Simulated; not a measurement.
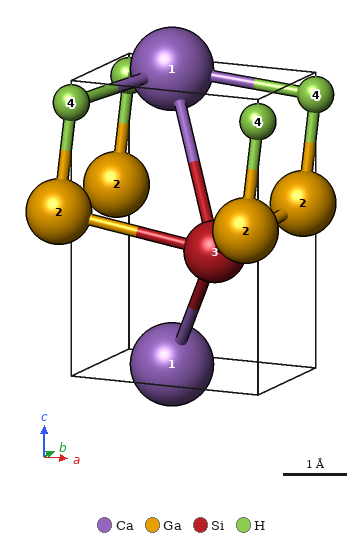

Fig. 1: The input geometry (ball-and-stick view of the cell of the calculation, seen slightly off an axis; atoms are numbered from 1 in the order of the input). An atom can appear more than once, as a periodic image.

# Run report: CaGaSiH, single-point calculation

System: CaGaSiH (P1, 4 atoms in the cell).
Method: DFT PBEsol, scalar-relativistic, plane waves, PAW, no spin polarisation.

The structure derives from an entry of the Crystallography Open Database. It belongs to a series of runs on one base structure; here: all Ga atoms moved -0.200 Å, as atom 2 along Cartesian [1 1 0]. Figures and captions count atoms from 1; the log counts them from 0 in places.

### Log
```
Engine: dft, aarch64-unknown-linux-gnu
Pseudopotentials: kind: paw
Pseudopotential: Ca, paw, valence charge 10, recommended cutoff 420 eV (normal), Ca.paw
Pseudopotential: Ga, paw, valence charge 13, recommended cutoff 420 eV (normal), Ga.paw
Pseudopotential: Si, paw, valence charge 4, recommended cutoff 420 eV (normal), Si.paw
Pseudopotential: H, paw, valence charge 1, recommended cutoff 420 eV (normal), H.paw
Functional definition: PBEsol
  exchange = pbesol_x
  correlation = pbesol_c
Crystal: 4 atoms, lattice volume = 69.036 Å³
Basis set: ecut = 420 eV, 1347 PW (Γ), exchange–correlation on 60×60×64 points (8 copies of the dense FFT grid, shifted against one another)
Bands: 18, of which v1, the nominal top of the filled ones, is band 14 counted from 1 (13 counted from 0)
Symmetry: 1 space group operations
Space group: P1 (ITA 1), of the structure as read, at distance tolerance 4.1e-5 Å
k-points: 580 of 1152 (time reversal used)
Non-local potential: Ca, projectors of the file, l = 0: 3, l = 1: 2, l = 2: 2
Non-local potential: Ga, projectors of the file, l = 0: 2, l = 1: 2, l = 2: 3, l = 3: 1
Non-local potential: Si, projectors of the file, l = 0: 2, l = 1: 2, l = 2: 2
Non-local potential: H, projectors of the file, l = 0: 2, l = 1: 1
PAW form: soft (Blöchl's): semilocal exchange-correlation on the pseudo side does not see the compensation charge
PAW frozen core: Ca, regenerated for the run's functional, and the local potential with it (the file was generated under x = pbe(κ = 0.804, μ = 0.2195149727645171), c = pbe(β = 0.06672455060314922))
PAW frozen core: Ga, regenerated for the run's functional, and the local potential with it (the file was generated under x = pbe(κ = 0.804, μ = 0.2195149727645171), c = pbe(β = 0.06672455060314922))
PAW frozen core: Si, regenerated for the run's functional, and the local potential with it (the file was generated under x = pbe(κ = 0.804, μ = 0.2195149727645171), c = pbe(β = 0.06672455060314922))
PAW one-centre angular grid: Ca, 110 points (default); XC on 64 Gauss nodes
PAW one-centre angular grid: Ga, 590 points (default); XC on 64 Gauss nodes
PAW one-centre angular grid: Si, 110 points (default); XC on 64 Gauss nodes
PAW one-centre angular grid: H, 110 points (default); XC on 64 Gauss nodes
Initial density: superposition of atomic densities (neutral atoms: chi_scale 0, normalization atom), corrected by the library's trained network
Initial wavefunctions: pseudopotential atomic-orbital guess
Functional: x = pbesol(κ = 0.804, μ = 0.12345679012345678), c = pbesol(β = 0.046)
SCF iter   1: F=—  HF=-6175.566558 eV  |F-HF|=—  |Δ(HF+E_count)|=         —  Δρ=5.57e-3  dr2=2.18e-2  ethr=1.77e-3  ⟨swp⟩=7.4  Hψ=62389  notcnv=0
preconditioner: auto → Resta (q_TF=auto, 2.347 Å⁻¹)  ε∞=3.3  [insulator: Δε(μ)=0.084 eV  Ē_g=15.106 eV  σ=0.030 eV  W_gap=0.58  n_scr=20 (ndim 8)  ℏωp=22.8 eV  f_vac=0.000  D(μ)=0.18/eV (n_scr^D=0)  ε∞_Penn≈3.3]
SCF iter   2: F=—  HF=-6175.561410 eV  |F-HF|=—  |Δ(HF+E_count)|=   5.15e-3  Δρ=2.70e-3  dr2=5.67e-3  ethr=7.80e-5  ⟨swp⟩=2.5  Hψ=18953  notcnv=0  defer=1
preconditioner: auto → Kerker (q_TF=auto, 2.347 Å⁻¹)  [metal: Δε(μ)=0.014 eV  Ē_g=15.119 eV  σ=0.030 eV  W_gap=0.26  n_scr=20 (ndim 8)  ℏωp=22.8 eV  f_vac=0.000  D(μ)=0.16/eV (n_scr^D=0)]
SCF iter   3: F=—  HF=-6175.559989 eV  |F-HF|=—  |Δ(HF+E_count)|=   1.42e-3  Δρ=5.40e-4  dr2=2.57e-4  ethr=2.03e-5  ⟨swp⟩=2.0  Hψ=15469  notcnv=0  defer=1
SCF iter   4: F=—  HF=-6175.559944 eV  |F-HF|=—  |Δ(HF+E_count)|=   4.47e-5  Δρ=2.75e-4  dr2=5.95e-5  ethr=9.19e-7  ⟨swp⟩=2.1  Hψ=15762  notcnv=0  defer=1
SCF iter   5: F=—  HF=-6175.559931 eV  |F-HF|=—  |Δ(HF+E_count)|=   1.28e-5  Δρ=1.14e-4  dr2=1.68e-5  ethr=2.13e-7  ⟨swp⟩=2.0  Hψ=14468  notcnv=0  defer=1
SCF iter   6: F=—  HF=-6175.559930 eV  |F-HF|=—  |Δ(HF+E_count)|=   1.12e-6  Δρ=3.76e-5  dr2=2.16e-6  ethr=6.00e-8  ⟨swp⟩=2.6  Hψ=13269  notcnv=0  defer=1
SCF iter   7: F=—  HF=-6175.559930 eV  |F-HF|=—  |Δ(HF+E_count)|=   1.90e-7  Δρ=8.48e-6  dr2=1.09e-7  ethr=7.70e-9  ⟨swp⟩=2.0  Hψ=12967  notcnv=0  defer=1
SCF iter   8: F=-6175.559930 eV  HF=-6175.559930 eV  |F-HF|=5.90e-9  |Δ(HF+E_count)|=   1.52e-8  Δρ=2.40e-6  dr2=9.52e-9  ethr=3.57e-10  ⟨swp⟩=7.1  Hψ=56484  notcnv=0
SCF 1 converged in 8 iterations: F = -6175.559930 eV  dr2 = 9.52e-9
  greatest PAW one-centre occupation: 0.995 electrons in one spin orbital (limit 2), on the Ca atom at site 0 (counted from 0), in its partial waves of l = 0
```

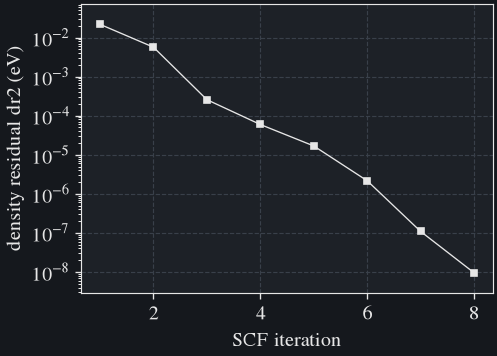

Fig. 2: Convergence of the self-consistent field: density residual dr2 against the SCF iteration. The residual falls at every step.

```
SCF converged after 8 iterations
Free energy (F): -6175.559930 eV
Harris-Foulkes:  -6175.559930 eV  (|F-HF|=5.90e-9)
Internal energy: -6175.559866 eV  (E = F + TS)
E sigma→0 (E₀):  -6175.559898 eV
Entropy (-TS):   -0.000063 eV (-0.016 meV/atom)
Fermi energy:    7.990819 eV
--- Per-component energies (eV) ---
  E_band       = -190.864219
  E_kinetic    = 447.150325
  E_local      = -2905.254849  (includes V_loc(G=0)·N_el)
  E_nonlocal   = 516.096560
  E_hartree    = 1257.357360
  E_xc         = -268.597772
  E_vxc        = -287.728669  (∫ρ·V_xc dr)
  E_paw        = -3283.703751  (= ΣΔE_a)
  E_vpaw       = -475.839733  (= ΣTr[D̂ρ^β])
  E_aug_tail   = -0.001256  (compensation charges beyond the density's cutoff)
  E_ewald      = -1939.619816
  E_core_change = 1.013333  (= ΣΔE_core)
  E_smearing   = -0.000063  (= −TS)
  E_closure    = -0.000000  (closes the sum)
  Σ components = -6175.559930   (vs F -6175.559930, Δ=0.00e0)
--- Forces (eV/Å), atoms counted from 1 ---
  atom   1  Ca    -0.19103774    -0.14825530     0.02926453
  atom   2  Ga     1.02538838     1.36853754     0.14406922
  atom   3  Si    -0.78072259    -1.16757620    -0.13537662
  atom   4  H     -0.05362678    -0.05270555    -0.03793995
  max |Σ_I F_I| component: 1.72e-5 eV/Å
--- Stress (GPa, compression-positive) ---
       -2.624839      -0.837617       0.379780
       -0.837617       0.052644       0.941772
        0.379780       0.941772      -1.993391
  P = ⅓ Tr σ = -1.5219 GPa (-15.219 kbar)
--- Band table (eV; the first three rows and the last of 580) ---
  k-point 0: bands = ["-33.2077", "-14.3711", "-14.2644", "-14.2504", "-7.2585", "-7.2112", "-7.1904", "-7.1484", "-7.1376", "-2.7889", "3.2073", "5.5967", "6.6383", "7.5719", "8.9256", "10.2590", "11.0755", "11.2523"]
  k-point 1: bands = ["-33.2076", "-14.3739", "-14.2643", "-14.2502", "-7.2575", "-7.2112", "-7.1903", "-7.1483", "-7.1378", "-2.7190", "2.7698", "6.0389", "6.6948", "7.6414", "9.0258", "9.9199", "10.5976", "11.2778"]
  k-point 2: bands = ["-33.2075", "-14.3805", "-14.2640", "-14.2499", "-7.2552", "-7.2111", "-7.1900", "-7.1481", "-7.1381", "-2.5322", "1.9877", "6.7705", "6.9092", "7.8381", "9.2630", "9.4588", "10.0825", "10.8438"]
  k-point 579: bands = ["-33.2013", "-14.3710", "-14.3460", "-14.2780", "-7.2364", "-7.2049", "-7.1810", "-7.1548", "-7.1316", "-0.3630", "1.0597", "2.8970", "5.6387", "5.8532", "8.9831", "10.3651", "11.5214", "12.1289"]
```

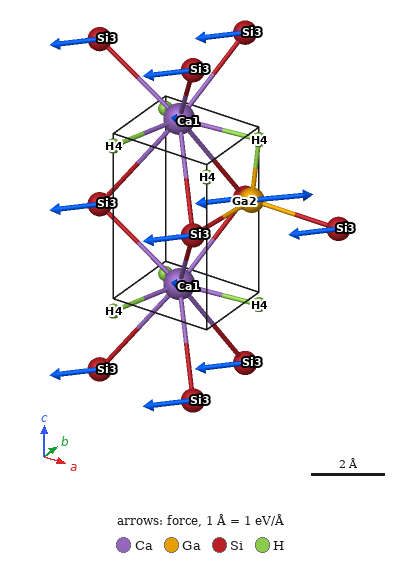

Fig. 3: Forces on the atoms as blue arrows (ball-and-stick view of the cell of the calculation, seen slightly off an axis; bonded neighbours outside the cell are drawn too; atoms are numbered from 1 in the order of the input); the smallest are left out. The largest act on Ga2 (1.72 eV/Å); Si3 (1.41 eV/Å). The geometry is not a stationary point of this energy.

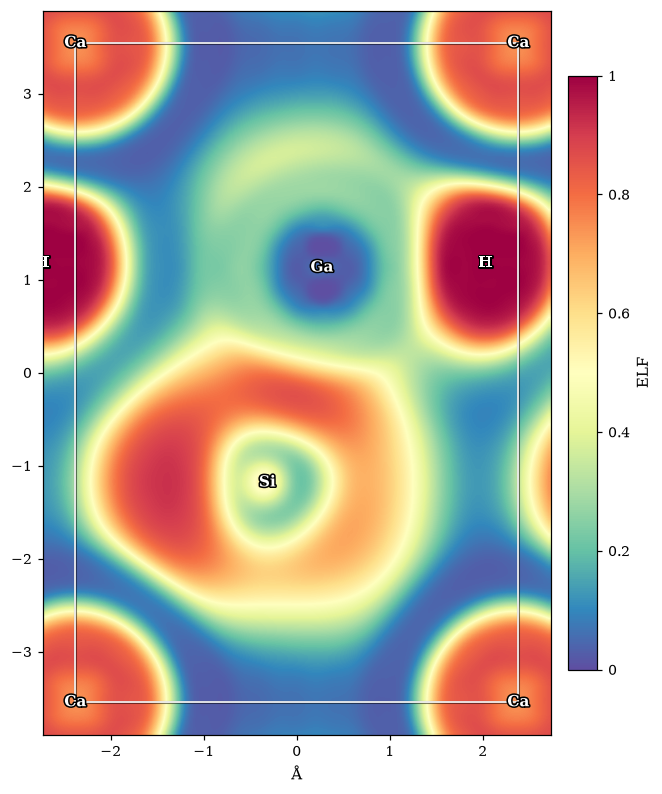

Fig. 4: ELF on the (110) plane of the conventional cell. Atoms in the plane: Ca, Ga, Si and H. Ga–H (1.77 Å): the ELF climbs to about 1 towards the hydrogen, as it does in any bond to H. Ca–H (2.39 Å): the ELF climbs to about 1 towards the hydrogen. Ca–Si (3.14 Å): the ELF is about 0.35 at the midpoint (a polar contact without a shared pair, in a metal). Ga–Si (2.39 Å): the ELF peaks at about 0.85 between the atoms (a covalent bond). Ca–Si (3.59 Å): the ELF peaks at about 0.70 in the valence shell of Si, 1.0 Å from its nucleus, and drops to about 0.05 between the two atoms; a polar contact without a shared pair, in a metal. The strong features right at Ca lie inside the PAW spheres (semicore, d or f shells) and say nothing about bonding. Core electrons are frozen (PAW), so the fields are smoothed inside the atomic spheres.

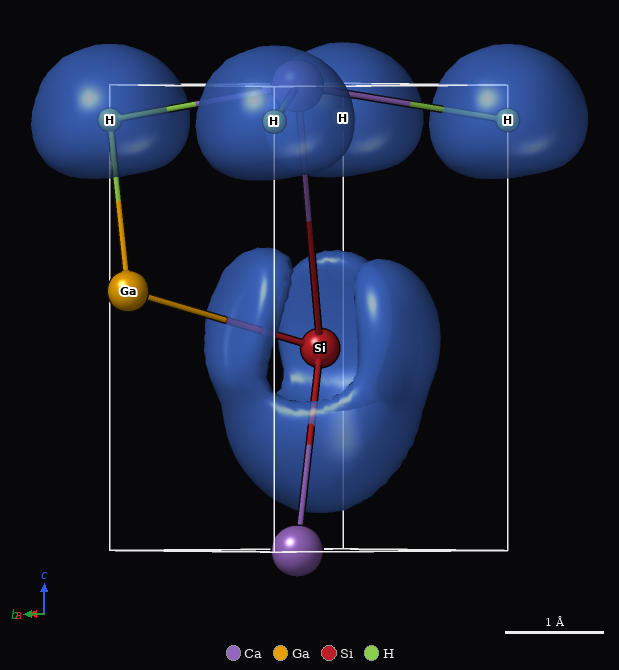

Fig. 5: Isosurface of the ELF at 0.75 (blue), seen at an oblique angle. Core shells and regions of very low density are left out. Sticks mark near contacts. The outline is the cell set on symmetry axes. Profiles from the grid: Ga–H (1.77 Å): the ELF climbs to about 1 towards the hydrogen. Ga–Si (2.30 Å): the ELF peaks at about 0.85 between the atoms (a covalent bond).

This output came from the following input.

### Input
```yaml
crystal:
  lattice:
    - [4.0911015028, 0.0, 0.0]
    - [-2.0455507514, 3.5429978309, 0.0]
    - [0.0, 0.0, 4.7628]
  atoms:
    - { symbol: Ca, position: [0.3333333333, 0.6666666667, 0.0] }
    - { symbol: Ga, position: [-0.0545259056, -0.0399157332, 0.5568] }
    - { symbol: Si, position: [0.6666666667, 0.3333333333, 0.4337] }
    - { symbol: H, position: [0.0, 0.0, 0.925] }
basis:
  ecutwfc: 420
kpoints:
  mp_grid: { grid: [12, 12, 8] }
hamiltonian:
  xc: pbesol
scf:
  occupations: { method: gaussian, width: 0.03 }
output:
  forces: true
  stress: true
  eigenvalues: true
  write_density: true
  write_potential: true
  elf: true
  volumetric_format: npy
```

Launched with:
```bash
dft run input.yaml --threads 1 --pin off --max-ram 2560MiB --backend cpu --events-out ev --progress --plain --runs-dir out
```

### Key numbers

- outcome: converged
- space group (tolerance 0.01 Å): P1 (1)
- electrons treated: 28
- free energy: −6175.5599 eV
- Fermi energy: 7.991 eV
- gap on the k-point mesh: none (metallic)
- pressure: −1.52 GPa
- largest force (length of the vector): 1.716 eV/Å
- hardware: 1 thread of Arm Neoverse V2, 24 GiB of memory available, shared host
- wall time: 80 s
- peak memory: 0.9 GiB
